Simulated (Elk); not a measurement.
## Single-point calculation of HfCo

System: HfCo (Pm-3m, 2 atoms in the cell).
Method: DFT, PBEsol, all-electron APW+lo, Dirac cores, scalar-relativistic bands; ground state, spin-polarised (Elk 11.2.3 (patched build)).

The structure derives from an entry of the Crystallography Open Database.

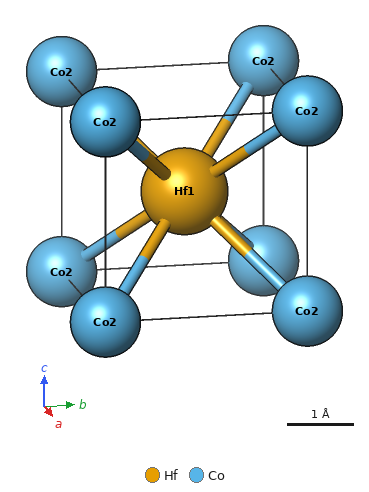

Fig. 1: The structure (ball-and-stick view of the cell of the calculation, seen slightly off an axis; atoms are numbered from 1 in the order of the input). Near neighbours in the crystal (not all of them lie inside the picture): Hf has 8 Co at 2.74 Å; Co has 8 Hf at 2.74 Å.

The input (elk.in):
```
tasks
  0

xctype
  22

spinpol
  .true.

reducebf
  0.5

rgkmax
  7.5

gmaxvr
  14.0

lmaxapw
  9

lmaxo
  7

lmaxi
  2

nrmtscf
  1.5

lradstp
  4

nempty
  5

epspot
  1e-06

epsengy
  0.0001

maxscl
  150

swidth
  0.001

sppath
  './'

avec
  5.97909345832 0.00000000000 0.00000000000
  0.00000000000 5.97909345832 0.00000000000
  0.00000000000 0.00000000000 5.97909345832

atoms
  2
  'Hf.in'
  1
  0.500000000000 0.500000000000 0.500000000000   0.000 0.000 0.000
  'Co.in'
  1
  0.000000000000 0.000000000000 0.000000000000   0.000 0.000 -0.500

ngridk
  8 8 8
```

Machine: 2 threads of Arm Neoverse N1, 98 GiB of memory available, shared host.

Run as:
```bash
OMP_NUM_THREADS=2 elk
```

Standard output:
```
┌─────────────────────────────────┐
│ Elk code version 11.2.3 started │
└─────────────────────────────────┘

Info(readinput): the functional depends on the density's gradient
 twice the muffin-tin radial points are taken where nrmtscf is not given

┌──────────────────┐
│ Current task : 0 │
└──────────────────┘

Info(findsymcrys): atomic basis shift (lattice) :
  0.5000000000      0.5000000000      0.5000000000
See GEOMETRY.OUT for new atomic positions

Warning(init1): few empty states an atom for a second variation :    5.000000000
 they are its basis, with spin, DFT+U, afieldc (12 by default), in Hartree-Fock and RDMFT; 30 and more for pressures

Warning(gndstate): core states of species 2 leak from the muffin-tin :   0.1344744425E-02

┌──────────────────┐
│ Elk code stopped │
└──────────────────┘
```

INFO.OUT (set-up, first and last loops):
```
┌─────────────────────────┐
│ Elk code version 11.2.3 │
└─────────────────────────┘

All units are atomic (Hartree, Bohr, etc.)

┌─────────────────────────────────────────────────┐
│ Ground-state run starting from atomic densities │
└─────────────────────────────────────────────────┘

Lattice vectors :
   5.979093458       0.000000000       0.000000000
   0.000000000       5.979093458       0.000000000
   0.000000000       0.000000000       5.979093458

Reciprocal lattice vectors :
   1.050859190       0.000000000       0.000000000
   0.000000000       1.050859190       0.000000000
   0.000000000       0.000000000       1.050859190

Unit cell volume      :    213.7499519
Brillouin zone volume :    1.160469096

Muffin-tin inner radius fraction :   0.1000000000E-01

Nuclei treated as point charges

Species : 1 (Hf)
 parameters loaded from : Hf.in
 name : hafnium
 nuclear charge    :   -72.00000000
 electronic charge :    72.00000000
 atomic mass :    325367.3659
 muffin-tin radius :    2.570000000
 number of radial points in muffin-tin :   1049
 inner part over the whole radius :   0.9774325298E-02
 number on inner part of muffin-tin    :    757
 approximate nuclear radius :   0.1000320365E-03
 number of mesh points to nuclear radius :    408
 atomic positions (lattice), magnetic fields (Cartesian) :
  1 :   0.00000000  0.00000000  0.00000000    0.00000000  0.00000000  0.00000000

Species : 2 (Co)
 parameters loaded from : Co.in
 name : cobalt
 nuclear charge    :   -27.00000000
 electronic charge :    27.00000000
 atomic mass :    107428.6517
 muffin-tin radius :    2.200000000
 number of radial points in muffin-tin :    749
 inner part over the whole radius :   0.9951974971E-02
 number on inner part of muffin-tin    :    533
 approximate nuclear radius :   0.7243775530E-04
 number of mesh points to nuclear radius :    265
 atomic positions (lattice), magnetic fields (Cartesian) :
  1 :   0.50000000  0.50000000  0.50000000    0.00000000  0.00000000 -0.50000000

Total number of atoms per unit cell :    2
Total muffin-tin volume :    115.7052470
 ratio of muffin-tin to unit cell volume :   0.5413112189

Spin treatment :
 spin-polarised
 global magnetic field (Cartesian) :    0.000000000       0.000000000       0.000000000
 collinear magnetisation in z-direction

Number of Bravais lattice symmetries :   48
Number of crystal symmetries         :   48
Crystal has inversion symmetry
Real symmetric eigensolver will be used

k-point grid :      8     8     8
k-point offset :    0.000000000       0.000000000       0.000000000
k-point set is reduced with full crystal symmetry group
Total number of k-points :       35

Muffin-tin radius times maximum |G+k| :    7.500000000
 using average radius
Maximum |G+k| for APW functions       :    3.144654088
Maximum (1/2)|G+k|²                   :    4.944424667
Maximum |G| for potential and density :    14.00000000
Constant for pseudocharge density :    9
 order of it for each species :   16  16
 order of it for pair densities of each species (exact exchange by exxq0 0: 17) :   13   9
Radial integration step length :    4

G-vector grid sizes :     27    27    27
Number of G-vectors :     9843

Maximum angular momentum used for
 APW functions            :    9
 outer part of muffin-tin :    7
 inner part of muffin-tin :    2

Total nuclear charge    :   -99.00000000
Total core charge       :    58.00000000
Total valence charge    :    41.00000000
Total excess charge     :    0.000000000
Total electronic charge :    99.00000000

Effective Wigner radius, rₛ :   0.8017901942

Number of empty states         :     10
Total number of valence states :     62
Total number of core states    :     58

Third-order local-orbitals added for an l without core states : T
Total number of local-orbitals :     56

Exchange-correlation functional :     22     0     0
 PBEsol, Phys. Rev. Lett. 100, 136406 (2008)
 gradient requirement :    1
 generalised gradient approximation (GGA)

Smearing type :    3
 Fermi-Dirac
Smearing width :   0.1000000000E-02
Effective electronic temperature (K) :    315.7750248

Mixing type :    3
 Broyden mixing, J. Phys. A: Math. Gen. 17, L317 (1984)

Kohn-Sham potential initialised from atomic data

┌──────────────────────────────┐
│ Self-consistent loop started │
└──────────────────────────────┘

┌─────────────────┐
│ Loop number : 1 │
└─────────────────┘

Energies :
 Fermi                       :     0.24234003241343
 sum of occupied eigenvalues :     -10034.049698631
 electron kinetic            :      18292.478054674
 core electron kinetic       :      17619.691623516
 Coulomb                     :     -34414.311777626
 Coulomb potential           :     -27850.007121217
 nuclear-nuclear             :     -1663.7026319627
 electron-nuclear            :     -37690.097850926
 Hartree                     :      4939.4887052618
 Madelung                    :     -20489.308217018
 xc potential                :     -476.45695683279
 xc effective B-field        :    -0.28004251834159E-01
 external B-field            :      0.0000000000000
 exchange                    :     -357.64013574354
 correlation                 :     -6.3087724574331
 electron entropic           :    -0.14154074733581E-03
 total energy                :     -16485.782772694
 (external B-field energy excluded from total)

Charges :
 core                        :    58.00000000
 valence                     :    41.00000000
 interstitial                :    3.159250616
 muffin-tins (core leakage)
  species : 1 (Hf)
   atom 1                    :    69.39445235     (  0.1038255022E-05)
  species : 2 (Co)
   atom 1                    :    26.44629703     (  0.1358005139E-02)
 total in muffin-tins        :    95.84074938
 total calculated charge     :    98.99847347
 total charge                :    99.00000000
 error                       :   0.1526532435E-02

Moments :
 interstitial                :  -0.1094680183
 muffin-tins
  species : 1 (Hf)
   atom 1                    :  -0.1481592370
  species : 2 (Co)
   atom 1                    :    1.097478219
 total in muffin-tins        :   0.9493189820
 total moment                :   0.8398509638

[... loops left out ...]

┌──────────────────┐
│ Loop number : 28 │
└──────────────────┘

Energies :
 Fermi                       :     0.37254594204829
 sum of occupied eigenvalues :     -10027.967208422
 electron kinetic            :      18294.995519909
 core electron kinetic       :      17620.402480664
 Coulomb                     :     -34416.782612565
 Coulomb potential           :     -27844.297725286
 nuclear-nuclear             :     -1663.7026319627
 electron-nuclear            :     -37700.821731184
 Hartree                     :      4947.7417505813
 Madelung                    :     -20494.633749922
 xc potential                :     -478.66476236616
 xc effective B-field        :    -0.24072618999474E-03
 external B-field            :      0.0000000000000
 exchange                    :     -357.46258749400
 correlation                 :     -6.3116862105598
 electron entropic           :    -0.24112102416435E-03
 total energy                :     -16485.561607482
 (external B-field energy excluded from total)

Charges :
 core                        :    58.00000000
 valence                     :    41.00000000
 interstitial                :    3.301419211
 muffin-tins (core leakage)
  species : 1 (Hf)
   atom 1                    :    69.90314696     (  0.9027431460E-06)
  species : 2 (Co)
   atom 1                    :    25.79543383     (  0.1344744425E-02)
 total in muffin-tins        :    95.69858079
 total calculated charge     :    98.99850796
 total charge                :    99.00000000
 error                       :   0.1492035071E-02

Moments :
 interstitial                :   0.8009418722E-03
 muffin-tins
  species : 1 (Hf)
   atom 1                    :   0.1201973040E-02
  species : 2 (Co)
   atom 1                    :   0.9645529319E-01
 total in muffin-tins        :   0.9765726623E-01
 total moment                :   0.9845820810E-01

┌──────────────────────────────┐
│ Self-consistent loop stopped │
└──────────────────────────────┘

Warning : core states of species 2 leak from the muffin-tin :   0.1344744425E-02

Wrote STATE.OUT
```

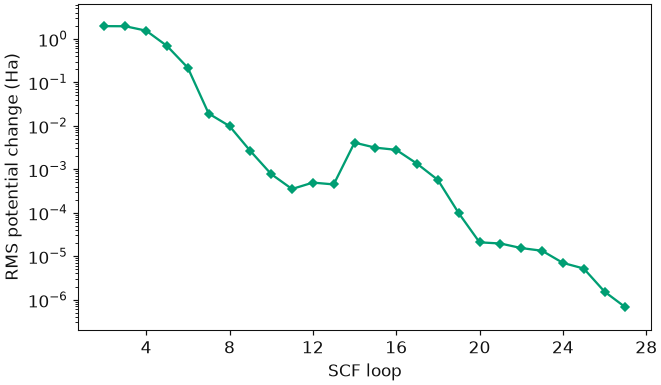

Fig. 2: Convergence of the self-consistent field: RMS potential change against the SCF loop. The residual comes down, with one marked jump up, by a factor of about 9, at step 14.

Results in brief:

```csv
quantity,value
outcome,converged
space group (tolerance 0.01 Å),Pm-3m (221)
total energy,−16485.561607 hartree
Fermi energy,0.372546 hartree
wall time,59 s (CPU time 1.9 min)
peak memory,0.08 GiB
```

Notes:

The electronic state found may not be the lowest one. The program warns: few empty states an atom for a second variation :    5.000000000 they are its basis, with spin, DFT+U, afieldc (12 by default), in Hartree-Fock and RDMFT; 30 and more for pressures; core states of species 2 leak from the muffin-tin. Spin–orbit coupling is left out, which matters for Hf.
